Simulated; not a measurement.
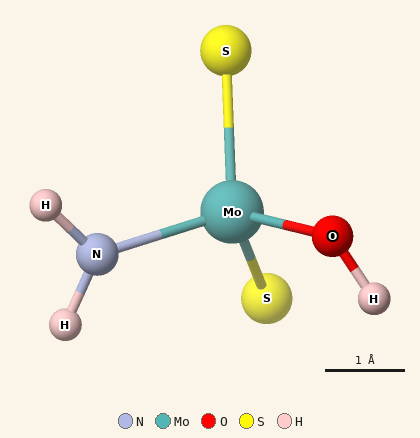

The starting structure (ball-and-stick view, seen at a tilt). Sticks mark near contacts. Bond lengths as drawn: H–N 1.01 Å, H–O 0.96 Å, Mo–N 1.91 Å, Mo–O 1.87 Å and Mo–S 2.10 Å.

Molecular dynamics of MoNH₃S₂O (part 1 of 2)

MoNH₃S₂O, SMILES [NH2][Mo]([OH])(=[S])=[S], computed with RKS PBE-d3bjatm/def2-SVP.

The geometry comes from this level: PBE0-D4/def2-TZVP. Figures and captions count atoms from 1; the log counts them from 0 in places.

Input:
```yaml
crystal:
  periodic: [false, false, false]
  atoms:
    - {symbol: N, position_ang: [-0.965509, 0.995246, 0.283295]}
    - {symbol: Mo, position_ang: [0.419908, -0.148688, -0.357221]}
    - {symbol: O, position_ang: [1.060027, -1.235758, 1.023535]}
    - {symbol: S, position_ang: [-0.389695, -1.324333, -1.899899]}
    - {symbol: S, position_ang: [1.989165, 1.067813, -1.048351]}
    - {symbol: H, position_ang: [-0.802010, 1.935736, 0.610309]}
    - {symbol: H, position_ang: [-1.948618, 0.784428, 0.200282]}
    - {symbol: H, position_ang: [0.728831, -2.131643, 1.132249]}
basis:
  gaussian: {orbitals: def2-SVP}
hamiltonian: {xc: {name: PBE}, dispersion: d3bjatm}
md: {timestep: 0.5 fs, n_steps: 30, ensemble: nvt_langevin, temperature: 500, initial_velocities: maxwell_boltzmann, friction: 0.01, seed: 131}
```

Hardware: 4 threads of Arm Neoverse V1, 23 GiB of memory available, shared host.

Launch command:
```bash
dft run in.yaml --threads 4 --pin off --events-out ev --progress --plain --max-ram 10444MiB
```

Log:
```
Functional definition: PBE
  name "PBE"
  cite "Perdew, Burke & Ernzerhof, Phys. Rev. Lett. 77, 3865 (1996) doi:10.1103/PhysRevLett.77.3865"
  parent pbe
  parameter kappa = 0.804
  parameter beta = 0.06672455060314922
  exchange = pbe_x(kappa = kappa, mu = beta*pi^2/3)
  correlation = pbe_c(beta = beta)
1202 factors; their error is unknown
mean field evaluation 1: about -27081.5725 eV, gradient 8.3e1 eV
mean field evaluation 2: about -26929.9183 eV, gradient 2.4e2 eV
mean field evaluation 4: about -27070.2173 eV, gradient 1.1e2 eV
mean field evaluation 8: about -27095.4136 eV, gradient 4.1e0 eV
mean field evaluation 16: about -27095.3997 eV, gradient 1.6e-3 eV
mean field -27095.39971062 eV, -995.7375734436 hartree, gradient 3.1e-5 eV, S^2 0.000000; 0 other end points of the search recorded, 0 dependent functions left out
the calculation of the forces begins
reference -27095.39978059 eV, -995.7375760152 hartree; 32, 32 occupied and 78, 78 virtual orbitals, 1202 factors
md step     0: t =     0.00 fs  T =   437.5 K  F+E_penalty+E_count = -27095.67708811 eV  E_kin = 0.452410 eV  (32 SCF iters)
these checks for a lower state are left out or cut short: starts, cluster_reference, orbital_swaps, neighbouring_geometries, increment
1202 factors; their error is unknown
mean field -27095.39889496 eV, -995.7375434687 hartree, gradient 1.1e-5 eV, S^2 0.000000; 0 other end points of the search recorded, 0 dependent functions left out
the calculation of the forces begins
reference -27095.39896494 eV, -995.7375460405 hartree; 32, 32 occupied and 78, 78 virtual orbitals, 1202 factors
md step     1: t =     0.50 fs  T =   434.4 K  F+E_penalty+E_count = -27095.67633024 eV  E_kin = 0.449234 eV  (35 SCF iters, 7 dispersion substeps)
[... from here on the SCF iterations and repeated set-up lines of each step are left out, up to the last step ...]
md step     2: t =     1.00 fs  T =   399.1 K  F+E_penalty+E_count = -27095.66221764 eV  E_kin = 0.412715 eV  (35 SCF iters, 7 dispersion substeps)
md step     3: t =     1.50 fs  T =   395.5 K  F+E_penalty+E_count = -27095.64260399 eV  E_kin = 0.409011 eV  (35 SCF iters, 7 dispersion substeps)
md step     4: t =     2.00 fs  T =   383.8 K  F+E_penalty+E_count = -27095.62435597 eV  E_kin = 0.396904 eV  (36 SCF iters, 7 dispersion substeps)
md step     5: t =     2.50 fs  T =   392.7 K  F+E_penalty+E_count = -27095.61558547 eV  E_kin = 0.406058 eV  (36 SCF iters, 7 dispersion substeps)
md step     6: t =     3.00 fs  T =   393.7 K  F+E_penalty+E_count = -27095.61798116 eV  E_kin = 0.407094 eV  (36 SCF iters, 7 dispersion substeps)
md step     7: t =     3.50 fs  T =   376.4 K  F+E_penalty+E_count = -27095.62535914 eV  E_kin = 0.389262 eV  (36 SCF iters, 7 dispersion substeps)
md step     8: t =     4.00 fs  T =   399.5 K  F+E_penalty+E_count = -27095.63235948 eV  E_kin = 0.413081 eV  (36 SCF iters, 7 dispersion substeps)
md step     9: t =     4.50 fs  T =   388.4 K  F+E_penalty+E_count = -27095.63242651 eV  E_kin = 0.401640 eV  (36 SCF iters, 7 dispersion substeps)
md step    10: t =     5.00 fs  T =   363.5 K  F+E_penalty+E_count = -27095.62161212 eV  E_kin = 0.375863 eV  (37 SCF iters, 7 dispersion substeps)
md step    11: t =     5.50 fs  T =   366.6 K  F+E_penalty+E_count = -27095.60206625 eV  E_kin = 0.379042 eV  (36 SCF iters, 7 dispersion substeps)
md step    12: t =     6.00 fs  T =   311.8 K  F+E_penalty+E_count = -27095.57695028 eV  E_kin = 0.322452 eV  (37 SCF iters, 7 dispersion substeps)
md step    13: t =     6.50 fs  T =   284.6 K  F+E_penalty+E_count = -27095.55166963 eV  E_kin = 0.294315 eV  (38 SCF iters, 7 dispersion substeps)
md step    14: t =     7.00 fs  T =   270.5 K  F+E_penalty+E_count = -27095.53229091 eV  E_kin = 0.279762 eV  (37 SCF iters, 7 dispersion substeps)
md step    15: t =     7.50 fs  T =   282.4 K  F+E_penalty+E_count = -27095.52402089 eV  E_kin = 0.292012 eV  (37 SCF iters, 7 dispersion substeps)
md step    16: t =     8.00 fs  T =   270.6 K  F+E_penalty+E_count = -27095.52883382 eV  E_kin = 0.279847 eV  (37 SCF iters, 7 dispersion substeps)
md step    17: t =     8.50 fs  T =   275.4 K  F+E_penalty+E_count = -27095.54008309 eV  E_kin = 0.284786 eV  (33 SCF iters, 7 dispersion substeps)
md step    18: t =     9.00 fs  T =   277.4 K  F+E_penalty+E_count = -27095.54675831 eV  E_kin = 0.286897 eV  (37 SCF iters, 7 dispersion substeps)
md step    19: t =     9.50 fs  T =   250.5 K  F+E_penalty+E_count = -27095.54415483 eV  E_kin = 0.259048 eV  (37 SCF iters, 7 dispersion substeps)
md step    20: t =    10.00 fs  T =   238.4 K  F+E_penalty+E_count = -27095.52996473 eV  E_kin = 0.246523 eV  (37 SCF iters, 7 dispersion substeps)
md step    21: t =    10.50 fs  T =   248.7 K  F+E_penalty+E_count = -27095.50556075 eV  E_kin = 0.257194 eV  (37 SCF iters, 7 dispersion substeps)
md step    22: t =    11.00 fs  T =   231.3 K  F+E_penalty+E_count = -27095.47747809 eV  E_kin = 0.239161 eV  (38 SCF iters, 7 dispersion substeps)
md step    23: t =    11.50 fs  T =   196.6 K  F+E_penalty+E_count = -27095.45611083 eV  E_kin = 0.203352 eV  (38 SCF iters, 7 dispersion substeps)
md step    24: t =    12.00 fs  T =   202.3 K  F+E_penalty+E_count = -27095.44875174 eV  E_kin = 0.209239 eV  (36 SCF iters, 7 dispersion substeps)
md step    25: t =    12.50 fs  T =   201.5 K  F+E_penalty+E_count = -27095.45746404 eV  E_kin = 0.208415 eV  (37 SCF iters, 7 dispersion substeps)
md step    26: t =    13.00 fs  T =   218.2 K  F+E_penalty+E_count = -27095.47341894 eV  E_kin = 0.225663 eV  (38 SCF iters, 7 dispersion substeps)
md step    27: t =    13.50 fs  T =   233.5 K  F+E_penalty+E_count = -27095.48853535 eV  E_kin = 0.241438 eV  (37 SCF iters, 7 dispersion substeps)
md step    28: t =    14.00 fs  T =   253.2 K  F+E_penalty+E_count = -27095.49589469 eV  E_kin = 0.261781 eV  (37 SCF iters, 7 dispersion substeps)
md step    29: t =    14.50 fs  T =   234.5 K  F+E_penalty+E_count = -27095.49189775 eV  E_kin = 0.242510 eV  (38 SCF iters, 7 dispersion substeps)
these checks for a lower state are left out or cut short: starts, cluster_reference, orbital_swaps, neighbouring_geometries, increment
1202 factors; their error is unknown
mean field -27095.20442018 eV, -995.7303966525 hartree, gradient 9.5e-6 eV, S^2 0.000000; 0 other end points of the search recorded, 0 dependent functions left out
the calculation of the forces begins
reference -27095.20449010 eV, -995.7303992220 hartree; 32, 32 occupied and 78, 78 virtual orbitals, 1202 factors
1202 factors; their error is unknown
mean field evaluation 256: about -27095.2044 eV, gradient 1.3e-5 eV
mean field -27095.20442018 eV, -995.7303966525 hartree, gradient 1.3e-5 eV, S^2 0.000000; 1 other end points of the search recorded, 0 dependent functions left out
the calculation of the forces begins
reference -27095.20449010 eV, -995.7303992220 hartree; 32, 32 occupied and 78, 78 virtual orbitals, 1202 factors
md step    30: t =    15.00 fs  T =   240.6 K  F+E_penalty+E_count = -27095.47849137 eV  E_kin = 0.248756 eV  (24 SCF iters, 7 dispersion substeps)
```

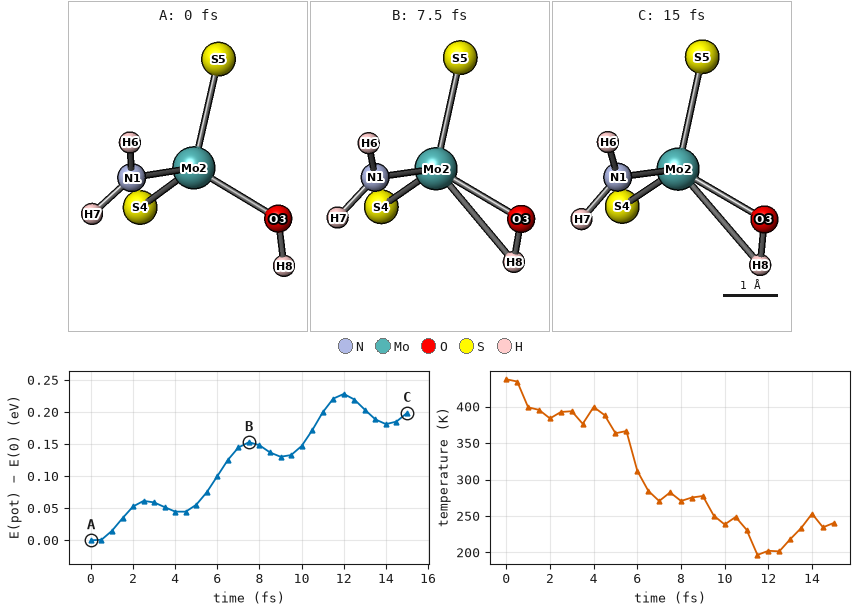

Frames of the molecular dynamics (ball-and-stick, seen at a tilt) above the curves, on which the letters mark them. The trajectory kept here has 31 frames over 15 fs. The temperature starts at 438 K, ranges from 197 to 438 K and averages 241 K over the second half. The potential energy ends 0.199 eV above its first value. After an unweighted best fit of the last frame on the first, the root-mean-square displacement is 0.11 Å.

```
Total energy: -27095.47856129 eV, -995.7404711523 hartree
Atom 0 at    -0.927041     1.042913     0.372442 Å, force    -0.064649    -0.371268    -0.499846 eV/Å
Atom 1 at     0.418518    -0.185924    -0.364252 Å, force     1.111104     2.587541     2.039951 eV/Å
Atom 2 at     1.065567    -1.167724     1.170205 Å, force    -0.235255     0.412453    -1.093977 eV/Å
Atom 3 at    -0.433004    -1.308099    -1.906144 Å, force    -0.555229    -0.889480    -0.833084 eV/Å
Atom 4 at     2.006976     1.093838    -1.083117 Å, force    -0.580546    -0.599721     0.180149 eV/Å
Atom 5 at    -0.878846     2.055483     0.639456 Å, force     0.014973    -1.011394    -0.278993 eV/Å
Atom 6 at    -1.898628     0.677445     0.297575 Å, force     0.384318     0.525048     0.157376 eV/Å
Atom 7 at     0.620775    -2.028139     1.110940 Å, force    -0.074716    -0.653179     0.328423 eV/Å
Dipole moment:    -0.595208     0.022813     0.337955 e Å
```

Trajectory as extended XYZ (Å, eV, eV/Å), 31 frames, from step=0 to step=30:
```
8
Properties=species:S:1:pos:R:3:forces:R:3 step=0 time_fs=0.0 energy=-27095.67709 temperature=437.5
N    -0.9655    0.9952    0.2833    0.2538  -0.2293  -0.0761
Mo    0.4199   -0.1487   -0.3572   -0.1525  -0.0322   0.4682
O     1.0600   -1.2358    1.0235    0.4437   0.3948   0.2598
S    -0.3897   -1.3243   -1.8999   -0.3690  -0.5240  -0.6931
S     1.9892    1.0678   -1.0484    0.7136   0.5572  -0.3054
H    -0.8020    1.9357    0.6103    0.0833   0.6699   0.2562
H    -1.9486    0.7844    0.2003   -0.7082  -0.1328  -0.0278
H     0.7288   -2.1316    1.1322   -0.2647  -0.7037   0.1182
8
Properties=species:S:1:pos:R:3:forces:R:3 step=1 time_fs=0.5 energy=-27095.67633 temperature=434.4
N    -0.9631    0.9961    0.2868    0.2374  -0.5613  -0.1994
Mo    0.4198   -0.1500   -0.3575   -0.0814   0.0978   0.4646
O     1.0602   -1.2313    1.0282    0.1433  -0.4219   0.3405
S    -0.3908   -1.3229   -1.9007   -0.3843  -0.5491  -0.7069
S     1.9902    1.0685   -1.0504    0.6536   0.5090  -0.2780
H    -0.8067    1.9309    0.6111    0.1530   0.9984   0.3688
H    -1.9440    0.7795    0.2054   -0.7592  -0.1497  -0.0329
H     0.7099   -2.1404    1.1177    0.0376   0.0768   0.0433
8
Properties=species:S:1:pos:R:3:forces:R:3 step=2 time_fs=1.0 energy=-27095.66222 temperature=399.1
N    -0.9605    0.9970    0.2903    0.2104  -0.8020  -0.2905
Mo    0.4197   -0.1514   -0.3580   -0.0069   0.2276   0.4681
O     1.0601   -1.2270    1.0327   -0.1388  -1.1292   0.3761
S    -0.3917   -1.3215   -1.9015   -0.4010  -0.5760  -0.7237
S     1.9913    1.0691   -1.0523    0.5939   0.4605  -0.2514
H    -0.8110    1.9284    0.6120    0.2023   1.2280   0.4460
H    -1.9399    0.7746    0.2110   -0.7802  -0.1594  -0.0350
H     0.6914   -2.1487    1.1034    0.3203   0.7505   0.0104
8
Properties=species:S:1:pos:R:3:forces:R:3 step=3 time_fs=1.5 energy=-27095.64260 temperature=395.5
N    -0.9579    0.9977    0.2935    0.1518  -0.9087  -0.3335
Mo    0.4196   -0.1528   -0.3583    0.0714   0.3522   0.4729
O     1.0601   -1.2231    1.0373   -0.3863  -1.6914   0.3668
S    -0.3928   -1.3202   -1.9025   -0.4148  -0.5994  -0.7361
S     1.9924    1.0698   -1.0542    0.5315   0.4092  -0.2237
H    -0.8157    1.9289    0.6138    0.2265   1.3102   0.4713
H    -1.9371    0.7698    0.2162   -0.7446  -0.1566  -0.0328
H     0.6740   -2.1556    1.0886    0.5645   1.2845   0.0150
8
Properties=species:S:1:pos:R:3:forces:R:3 step=4 time_fs=2.0 energy=-27095.62436 temperature=383.8
N    -0.9553    0.9985    0.2965    0.0608  -0.8779  -0.3274
Mo    0.4195   -0.1542   -0.3585    0.1513   0.4811   0.4787
O     1.0601   -1.2195    1.0422   -0.5844  -2.0961   0.3230
S    -0.3940   -1.3189   -1.9033   -0.4276  -0.6225  -0.7470
S     1.9935    1.0707   -1.0563    0.4675   0.3555  -0.1952
H    -0.8200    1.9324    0.6167    0.2257   1.2364   0.4427
H    -1.9357    0.7655    0.2211   -0.6500  -0.1378  -0.0260
H     0.6583   -2.1597    1.0730    0.7567   1.6611   0.0513
8
Properties=species:S:1:pos:R:3:forces:R:3 step=5 time_fs=2.5 energy=-27095.61558 temperature=392.7
N    -0.9526    0.9992    0.2993   -0.0221  -0.6488  -0.2516
Mo    0.4194   -0.1559   -0.3587    0.2381   0.6181   0.4942
O     1.0600   -1.2163    1.0472   -0.7144  -2.3084   0.2507
S    -0.3951   -1.3176   -1.9040   -0.4428  -0.6502  -0.7621
S     1.9946    1.0715   -1.0585    0.4034   0.3008  -0.1672
H    -0.8240    1.9396    0.6214    0.1986   0.9571   0.3440
H    -1.9349    0.7618    0.2265   -0.5376  -0.1134  -0.0187
H     0.6450   -2.1590    1.0571    0.8768   1.8447   0.1108
8
Properties=species:S:1:pos:R:3:forces:R:3 step=6 time_fs=3.0 energy=-27095.61798 temperature=393.7
N    -0.9498    0.9997    0.3019   -0.1385  -0.2531  -0.1160
Mo    0.4193   -0.1575   -0.3589    0.3271   0.7539   0.5178
O     1.0600   -1.2135    1.0524   -0.7738  -2.3316   0.1612
S    -0.3962   -1.3163   -1.9047   -0.4574  -0.6783  -0.7762
S     1.9957    1.0720   -1.0606    0.3428   0.2482  -0.1414
H    -0.8280    1.9505    0.6285    0.1510   0.4942   0.1822
H    -1.9353    0.7579    0.2321   -0.3721  -0.0731  -0.0078
H     0.6343   -2.1529    1.0418    0.9210   1.8399   0.1802
8
Properties=species:S:1:pos:R:3:forces:R:3 step=7 time_fs=3.5 energy=-27095.62536 temperature=376.4
N    -0.9472    1.0004    0.3047   -0.2836   0.1742   0.0327
Mo    0.4193   -0.1590   -0.3590    0.4041   0.8907   0.5413
O     1.0599   -1.2111    1.0576   -0.7603  -2.1855   0.0718
S    -0.3975   -1.3150   -1.9052   -0.4681  -0.7025  -0.7841
S     1.9968    1.0726   -1.0625    0.2849   0.1973  -0.1172
H    -0.8307    1.9632    0.6363    0.0961  -0.0232   0.0010
H    -1.9371    0.7540    0.2377   -0.1629  -0.0147   0.0069
H     0.6259   -2.1416    1.0276    0.8898   1.6637   0.2475
8
Properties=species:S:1:pos:R:3:forces:R:3 step=8 time_fs=4.0 energy=-27095.63236 temperature=399.5
N    -0.9450    1.0013    0.3075   -0.3735   0.5585   0.1649
Mo    0.4193   -0.1605   -0.3589    0.4731   1.0306   0.5671
O     1.0597   -1.2091    1.0628   -0.6676  -1.8629  -0.0115
S    -0.3991   -1.3141   -1.9056   -0.4751  -0.7225  -0.7856
S     1.9977    1.0735   -1.0643    0.2268   0.1460  -0.0938
H    -0.8320    1.9762    0.6432    0.0441  -0.4983  -0.1650
H    -1.9381    0.7501    0.2435   -0.0035   0.0389   0.0194
H     0.6195   -2.1252    1.0146    0.7757   1.3097   0.3045
8
Properties=species:S:1:pos:R:3:forces:R:3 step=9 time_fs=4.5 energy=-27095.63243 temperature=388.4
N    -0.9429    1.0028    0.3104   -0.4138   0.8859   0.2757
Mo    0.4193   -0.1620   -0.3589    0.5385   1.1721   0.5948
O     1.0597   -1.2072    1.0682   -0.5074  -1.4079  -0.0810
S    -0.4007   -1.3135   -1.9061   -0.4789  -0.7372  -0.7800
S     1.9984    1.0745   -1.0661    0.1684   0.0939  -0.0709
H    -0.8338    1.9891    0.6496    0.0038  -0.9122  -0.3097
H    -1.9377    0.7459    0.2493    0.0989   0.0812   0.0283
H     0.6156   -2.1061    1.0030    0.5905   0.8241   0.3427
```

The run behind this (8 atoms in its input) took 43 s on 4 threads of Arm Neoverse V1. The machine was shared, so the time is rough. The program was a development build.
